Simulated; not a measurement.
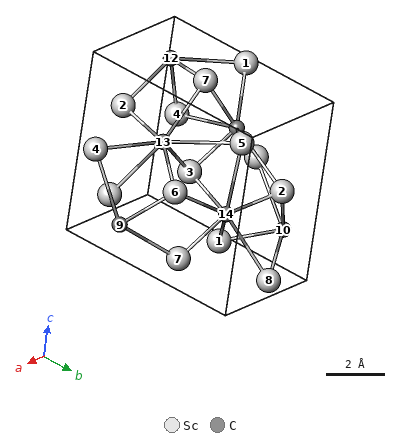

**Figure 1.** The input geometry (ball-and-stick view of the cell of the calculation, seen slightly off an axis; atoms are numbered from 1 in the order of the input).

## Field-gradient calculation of Sc4C3

Sc4C3 (14 atoms in the cell), computed with DFT, PBE, plane-wave PAW, default files, scalar-relativistic, frozen cores, no spin polarisation.

The structure derives from a Materials Project entry. Figures and captions count atoms from 1; the log counts them from 0 in places.

**Input**
```yaml
crystal:
  lattice:
    - [-3.6071976302, 3.6071976302, 3.6071976302]
    - [3.6071976302, -3.6071976302, 3.6071976302]
    - [3.6071976302, 3.6071976302, -3.6071976302]
  atoms:
    - { symbol: Sc, position: [0.09886851, 0.5, 0.0] }
    - { symbol: Sc, position: [0.5, 0.0, 0.59886851] }
    - { symbol: Sc, position: [0.40113149, 0.40113149, 0.40113149] }
    - { symbol: Sc, position: [0.0, 0.09886851, 0.5] }
    - { symbol: Sc, position: [0.90113149, 0.90113149, 0.90113149] }
    - { symbol: Sc, position: [0.0, 0.59886851, 0.5] }
    - { symbol: Sc, position: [0.59886851, 0.5, 0.0] }
    - { symbol: Sc, position: [0.5, 0.0, 0.09886851] }
    - { symbol: C, position: [0.875, 0.25, 0.125] }
    - { symbol: C, position: [0.125, 0.875, 0.25] }
    - { symbol: C, position: [0.375, 0.625, 0.75] }
    - { symbol: C, position: [0.25, 0.125, 0.875] }
    - { symbol: C, position: [0.75, 0.375, 0.625] }
    - { symbol: C, position: [0.625, 0.75, 0.375] }
kpoints:
  mp_grid: { grid: [6, 6, 6] }
scf:
  occupations: { method: fermi_dirac, width: 0.02 }
hamiltonian:
  xc: pbe
  pseudopotentials: { kind: paw, frozen_core: stored }
output:
  forces: true
  stress: true
  populations: true
  efg: { quadrupole_moments_barn: { Sc: -0.22 } }
```

Run on 1 thread of Intel Xeon (Sapphire Rapids), 64 GiB of memory available, shared host.

Launched with:
```bash
dft run input.yaml --threads 1 --pin off --max-ram 3072MiB --backend cpu --events-out ev --progress --plain --runs-dir out
```

**What the program printed**
```
Engine: dft, x86_64-unknown-linux-gnu
Pseudopotentials: kind: paw
Pseudopotential: Sc, paw, valence charge 11, recommended cutoff 420 eV (normal), Sc.paw
Pseudopotential: C, paw, valence charge 4, recommended cutoff 420 eV (normal), C.paw
Functional definition: PBE
  parameter kappa = 0.804
  parameter beta = 0.06672455060314922
  exchange = pbe_x(kappa = kappa, mu = beta*pi^2/3)
  correlation = pbe_c(beta = beta)
Crystal: 14 atoms, lattice volume = 187.746 Å³
Basis set: ecut = 420 eV, 3589 PW (Γ), exchange–correlation on 90×90×90 points (8 copies of the dense FFT grid, shifted against one another)
Bands: 70, of which v1, the nominal top of the filled ones, is band 56 counted from 1 (55 counted from 0)
Symmetry: 24 space group operations
Space group: I-43d (ITA 220), of the structure as read, at distance tolerance 5.7e-5 Å
k-points: 16 of 216 (time reversal used)
Non-local potential: Sc, projectors of the file, l = 0: 3, l = 1: 2, l = 2: 3, l = 3: 1
Non-local potential: C, projectors of the file, l = 0: 2, l = 1: 2, l = 2: 1
PAW form: soft (Blöchl's): semilocal exchange-correlation on the pseudo side does not see the compensation charge
PAW one-centre angular grid: Sc, 590 points (default); XC on 64 Gauss nodes
PAW one-centre angular grid: C, 110 points (default); XC on 64 Gauss nodes
Initial density: superposition of atomic densities (neutral atoms: chi_scale 0, normalization atom), corrected by the library's trained network
Initial wavefunctions: pseudopotential atomic-orbital guess
Functional: x = pbe(κ = 0.804, μ = 0.2195149727645171), c = pbe(β = 0.06672455060314922)
SCF iter   1: F=—  HF=-18599.086724 eV  |F-HF|=—  |Δ(HF+E_count)|=         —  Δρ=3.30e-3  dr2=1.82e-2  ethr=1.77e-3  ⟨swp⟩=5.1  Hψ=4243  notcnv=0  defer=4
preconditioner: auto → Resta (q_TF=auto, 2.503 Å⁻¹)  ε∞=11.1  [insulator: Δε(μ)=0.349 eV  Ē_g=5.897 eV  σ=0.020 eV  W_gap=1.00  n_scr=54 (ndim 8)  ℏωp=18.8 eV  f_vac=0.000  D(μ)=0.00/eV (n_scr^D=0)  ε∞_Penn≈11.1]
SCF iter   2: F=—  HF=-18599.083116 eV  |F-HF|=—  |Δ(HF+E_count)|=   3.61e-3  Δρ=1.55e-3  dr2=2.68e-3  ethr=1.62e-5  ⟨swp⟩=2.1  Hψ=1797  notcnv=0  defer=96
SCF iter   3: F=—  HF=-18599.083521 eV  |F-HF|=—  |Δ(HF+E_count)|=   4.05e-4  Δρ=7.26e-4  dr2=7.18e-4  ethr=2.39e-6  ⟨swp⟩=2.0  Hψ=1480  notcnv=0  defer=96
SCF iter   4: F=—  HF=-18599.083647 eV  |F-HF|=—  |Δ(HF+E_count)|=   1.25e-4  Δρ=1.04e-4  dr2=1.53e-5  ethr=6.41e-7  ⟨swp⟩=2.0  Hψ=1361  notcnv=0  defer=96
SCF iter   5: F=—  HF=-18599.083779 eV  |F-HF|=—  |Δ(HF+E_count)|=   1.32e-4  Δρ=2.28e-5  dr2=5.96e-7  ethr=1.37e-8  ⟨swp⟩=2.8  Hψ=1813  notcnv=0  defer=96
SCF iter   6: F=-18599.083779 eV  HF=-18599.083779 eV  |F-HF|=1.64e-8  |Δ(HF+E_count)|=   3.74e-7  Δρ=4.37e-6  dr2=2.10e-8  ethr=8.93e-11  ⟨swp⟩=9.6  Hψ=4050  notcnv=0
SCF 1 converged in 6 iterations: F = -18599.083779 eV  dr2 = 2.10e-8
  greatest PAW one-centre occupation: 0.998 electrons in one spin orbital (limit 2), on the Sc atom at site 5 (counted from 0), in its partial waves of l = 0
```

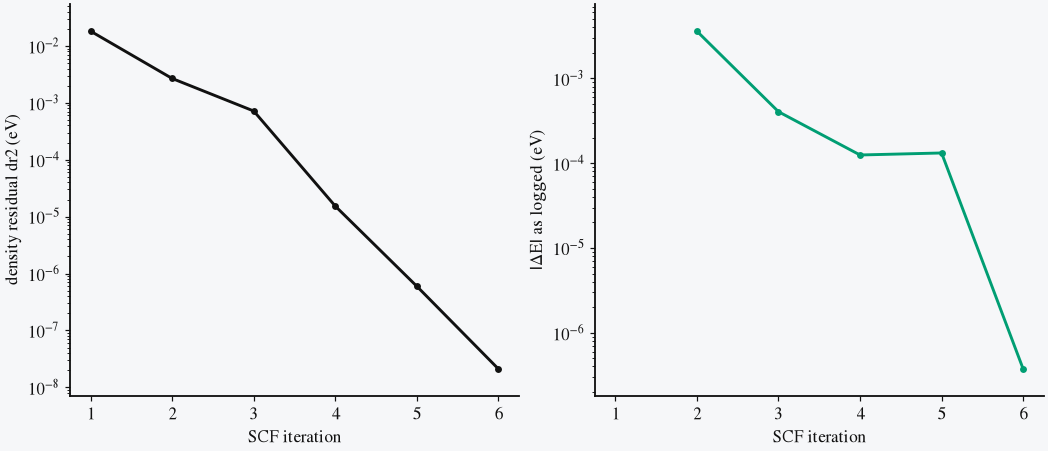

**Figure 2.** Convergence of the self-consistent field: density residual dr2 and size of the energy change against the SCF iteration. The residual falls at every step.

```
SCF converged after 6 iterations
Free energy (F): -18599.083779 eV
Harris-Foulkes:  -18599.083779 eV  (|F-HF|=1.64e-8)
Internal energy: -18599.083777 eV  (E = F + TS)
E sigma→0 (E₀):  -18599.083778 eV
Entropy (-TS):   -0.000002 eV (-0.000 meV/atom)
Fermi energy:    12.287956 eV
--- Per-component energies (eV) ---
  E_band       = -937.053415
  E_kinetic    = 2626.239107
  E_local      = -6048.809860  (includes V_loc(G=0)·N_el)
  E_nonlocal   = 811.676633
  E_hartree    = 2019.388456
  E_xc         = -1133.813270
  E_vxc        = -1405.295207  (∫ρ·V_xc dr)
  E_paw        = -8233.056618  (= ΣΔE_a)
  E_vpaw       = -959.639854  (= ΣTr[D̂ρ^β])
  E_aug_tail   = 0.000138  (compensation charges beyond the density's cutoff)
  E_ewald      = -8640.708364
  E_smearing   = -0.000002  (= −TS)
  E_closure    = -0.000000  (closes the sum)
  Σ components = -18599.083779   (vs F -18599.083779, Δ=0.00e0)
--- Forces (eV/Å), atoms counted from 1 ---
  atom   1  Sc     0.01335053    -0.01335053    -0.01335053
  atom   2  Sc    -0.01335053    -0.01335053     0.01335053
  atom   3  Sc     0.01335053     0.01335053     0.01335053
  atom   4  Sc    -0.01335053     0.01335053    -0.01335053
  atom   5  Sc     0.01335053     0.01335053     0.01335053
  atom   6  Sc    -0.01335053     0.01335053    -0.01335053
  atom   7  Sc     0.01335053    -0.01335053    -0.01335053
  atom   8  Sc    -0.01335053    -0.01335053     0.01335053
  atom   9  C      0.00000000    -0.00000000     0.00000000
  atom  10  C      0.00000000    -0.00000000    -0.00000000
  atom  11  C      0.00000000     0.00000000    -0.00000000
  atom  12  C      0.00000000     0.00000000    -0.00000000
  atom  13  C     -0.00000000     0.00000000    -0.00000000
  atom  14  C     -0.00000000    -0.00000000     0.00000000
  max |Σ_I F_I| component: 3.70e-17 eV/Å
--- Stress (GPa, compression-positive) ---
        0.091010      -0.000000      -0.000000
        0.000000       0.091010       0.000000
       -0.000000      -0.000000       0.091010
  P = ⅓ Tr σ = 0.0910 GPa (0.910 kbar)
--- PAW observables at the nuclei: V_zz in 10²¹ V/m², potentials from the cell's mean, atoms counted from 1 ---
  atom   1  Sc V_zz =    +1.521927   η = 0.0000   by run symmetry: allowed   C_q = -8.0960 MHz
            electrostatic potential = -2372.041273 V   contact ρ = none
  atom   2  Sc V_zz =    +1.521927   η = 0.0000   by run symmetry: allowed   C_q = -8.0960 MHz
            electrostatic potential = -2372.041273 V   contact ρ = none
  atom   3  Sc V_zz =    +1.521927   η = 0.0000   by run symmetry: allowed   C_q = -8.0960 MHz
            electrostatic potential = -2372.041273 V   contact ρ = none
  atom   4  Sc V_zz =    +1.521927   η = 0.0000   by run symmetry: allowed   C_q = -8.0960 MHz
            electrostatic potential = -2372.041273 V   contact ρ = none
  atom   5  Sc V_zz =    +1.521927   η = 0.0000   by run symmetry: allowed   C_q = -8.0960 MHz
            electrostatic potential = -2372.041273 V   contact ρ = none
  atom   6  Sc V_zz =    +1.521927   η = 0.0000   by run symmetry: allowed   C_q = -8.0960 MHz
            electrostatic potential = -2372.041273 V   contact ρ = none
  atom   7  Sc V_zz =    +1.521927   η = 0.0000   by run symmetry: allowed   C_q = -8.0960 MHz
            electrostatic potential = -2372.041273 V   contact ρ = none
  atom   8  Sc V_zz =    +1.521927   η = 0.0000   by run symmetry: allowed   C_q = -8.0960 MHz
            electrostatic potential = -2372.041273 V   contact ρ = none
  atom   9  C  V_zz =    +2.252472   η = 0.0000   by run symmetry: allowed
            electrostatic potential = -419.470032 V   contact ρ = none
  atom  10  C  V_zz =    +2.252472   η = 0.0000   by run symmetry: allowed
            electrostatic potential = -419.470032 V   contact ρ = none
  atom  11  C  V_zz =    +2.252472   η = 0.0000   by run symmetry: allowed
            electrostatic potential = -419.470032 V   contact ρ = none
  atom  12  C  V_zz =    +2.252472   η = 0.0000   by run symmetry: allowed
            electrostatic potential = -419.470032 V   contact ρ = none
  atom  13  C  V_zz =    +2.252472   η = 0.0000   by run symmetry: allowed
            electrostatic potential = -419.470032 V   contact ρ = none
  atom  14  C  V_zz =    +2.252472   η = 0.0000   by run symmetry: allowed
            electrostatic potential = -419.470032 V   contact ρ = none
--- Band table (eV; the first three rows and the last of 16) ---
  k-point 0: bands = ["-36.8127", "-36.7147", "-36.7106", "-36.7106", "-36.7106", "-36.6959", "-36.6959", "-36.6959", "-15.7365", "-15.7365", "-15.7365", "-15.7323", "-15.7323", "-15.6887", "-15.4636", "-15.4636", "-15.4636", "-15.3921", "-15.3921", "-15.3617", "-15.3617", "-15.3617", "-15.3131", "-15.2593", "-15.2593", "-15.2593", "-15.2471", "-15.2471", "-15.2471", "-15.1765", "-15.1765", "-15.1765", "1.3722", "3.0975", "3.0975", "3.0975", "3.4793", "3.4793", "8.1375", "8.1375", "8.1375", "9.1689", "9.1689", "9.1689", "9.3594", "10.1639", "10.1639", "10.1639", "10.1639", "10.1639", "10.3348", "10.3348", "10.3348", "12.1183", "12.1183", "12.1183", "12.4500", "12.4500", "13.1520", "13.2240", "13.2240", "13.2240", "14.3168", "14.3168", "14.3168", "14.5257", "14.5257", "14.8874", "14.8874", "15.0886"]
  k-point 1: bands = ["-36.8066", "-36.7212", "-36.7178", "-36.7159", "-36.7091", "-36.6949", "-36.6908", "-36.6908", "-15.7351", "-15.7332", "-15.7176", "-15.7034", "-15.7017", "-15.6741", "-15.5242", "-15.4731", "-15.4639", "-15.3955", "-15.3823", "-15.3784", "-15.3684", "-15.3439", "-15.3210", "-15.2640", "-15.2585", "-15.2531", "-15.2477", "-15.2458", "-15.2401", "-15.2045", "-15.1804", "-15.1799", "1.5052", "3.0574", "3.0899", "3.0910", "3.3923", "3.4386", "8.0873", "8.1618", "8.3030", "8.8089", "9.3288", "9.3572", "9.7232", "10.0092", "10.0506", "10.1229", "10.1779", "10.2123", "10.3100", "10.4614", "10.5225", "11.4610", "11.5023", "11.7444", "12.6260", "12.9752", "13.0522", "13.2714", "13.4944", "13.6697", "14.0406", "14.1972", "14.1979", "14.4654", "14.6401", "14.7169", "14.7522", "15.0985"]
  k-point 2: bands = ["-36.7897", "-36.7412", "-36.7236", "-36.7226", "-36.7051", "-36.6960", "-36.6845", "-36.6844", "-15.7240", "-15.7082", "-15.6727", "-15.6569", "-15.6491", "-15.5981", "-15.5935", "-15.5040", "-15.4765", "-15.4634", "-15.4337", "-15.3720", "-15.3665", "-15.3401", "-15.3154", "-15.2864", "-15.2646", "-15.2563", "-15.2464", "-15.2391", "-15.2338", "-15.2188", "-15.1917", "-15.1896", "1.8714", "2.8346", "3.0839", "3.0991", "3.2391", "3.3384", "8.0574", "8.2715", "8.6057", "8.7339", "9.5638", "9.5822", "9.8791", "9.8933", "10.0333", "10.0676", "10.0884", "10.3094", "10.3122", "10.5700", "10.7173", "10.8129", "10.9463", "11.1747", "12.7580", "13.0089", "13.0312", "13.3265", "13.5098", "13.5202", "13.9760", "14.1993", "14.3083", "14.5519", "14.5558", "14.8459", "15.0266", "15.2629"]
  k-point 15: bands = ["-36.7335", "-36.7335", "-36.7335", "-36.7335", "-36.7335", "-36.7335", "-36.6732", "-36.6732", "-15.6147", "-15.6147", "-15.6147", "-15.6147", "-15.6147", "-15.6147", "-15.4881", "-15.4881", "-15.4881", "-15.4881", "-15.4881", "-15.4881", "-15.3843", "-15.3843", "-15.2778", "-15.2778", "-15.2778", "-15.2778", "-15.2778", "-15.2778", "-15.2419", "-15.2419", "-15.2419", "-15.2419", "2.8778", "2.8778", "2.8778", "2.8778", "2.8778", "2.8778", "8.8112", "8.8112", "8.8112", "8.8112", "8.8112", "8.8112", "10.1232", "10.1232", "10.1232", "10.1232", "10.4076", "10.4076", "10.7839", "10.7839", "10.7839", "10.7839", "10.7839", "10.7839", "12.7310", "12.7310", "12.7310", "12.7310", "12.7310", "12.7310", "14.8932", "14.8932", "14.8932", "14.8932", "14.8932", "14.8932", "15.4990", "15.4990"]
--- Löwdin populations: 14 sites ---
  site symbol       q [e]
     0     Sc     10.2346
     1     Sc     10.2346
     2     Sc     10.2346
     3     Sc     10.2346
     4     Sc     10.2346
     5     Sc     10.2346
     6     Sc     10.2346
     7     Sc     10.2346
     8      C      4.9515
     9      C      4.9515
    10      C      4.9515
    11      C      4.9515
    12      C      4.9515
    13      C      4.9515
  spilling = 0.003695 (of n_electrons = 112.000000)
```

**File populations.tsv**
```
# site	symbol	l	j	q
# orbitals = lowdin
# n_electrons = 112.000000
# spilling = 0.003695
0	Sc	0_3S	-	1.942434
0	Sc	0_4S	-	0.473593
0	Sc	1_3P	-	5.978673
0	Sc	2_3D	-	1.839937
1	Sc	0_3S	-	1.942434
1	Sc	0_4S	-	0.473593
1	Sc	1_3P	-	5.978673
1	Sc	2_3D	-	1.839937
2	Sc	0_3S	-	1.942434
2	Sc	0_4S	-	0.473593
2	Sc	1_3P	-	5.978673
2	Sc	2_3D	-	1.839937
3	Sc	0_3S	-	1.942434
3	Sc	0_4S	-	0.473593
3	Sc	1_3P	-	5.978673
3	Sc	2_3D	-	1.839937
4	Sc	0_3S	-	1.942434
4	Sc	0_4S	-	0.473593
4	Sc	1_3P	-	5.978673
4	Sc	2_3D	-	1.839937
5	Sc	0_3S	-	1.942434
5	Sc	0_4S	-	0.473593
5	Sc	1_3P	-	5.978673
5	Sc	2_3D	-	1.839937
6	Sc	0_3S	-	1.942434
6	Sc	0_4S	-	0.473593
6	Sc	1_3P	-	5.978673
6	Sc	2_3D	-	1.839937
7	Sc	0_3S	-	1.942434
7	Sc	0_4S	-	0.473593
7	Sc	1_3P	-	5.978673
7	Sc	2_3D	-	1.839937
8	C	0_2S	-	1.398622
8	C	1_2P	-	3.552889
9	C	0_2S	-	1.398622
9	C	1_2P	-	3.552889
10	C	0_2S	-	1.398622
10	C	1_2P	-	3.552889
11	C	0_2S	-	1.398622
11	C	1_2P	-	3.552889
12	C	0_2S	-	1.398622
12	C	1_2P	-	3.552889
13	C	0_2S	-	1.398622
13	C	1_2P	-	3.552889
```

**Key numbers**

| quantity | value |
| --- | --- |
| outcome | converged |
| space group (tolerance 0.01 Å) | I-43d (220) |
| electrons treated | 112 |
| free energy | −18599.0838 eV |
| Fermi energy | 12.288 eV |
| pressure | 0.09 GPa |
| field gradient V_zz (10²¹ V/m²) | Sc 1.52, Sc 1.52, Sc 1.52, Sc 1.52, Sc 1.52, Sc 1.52, Sc 1.52, Sc 1.52 (the first 8 of 14 sites) |
| largest force (length of the vector), held atoms and coordinates included | 0.023 eV/Å |
| wall time | 18 s |
| peak memory | 0.53 GiB |
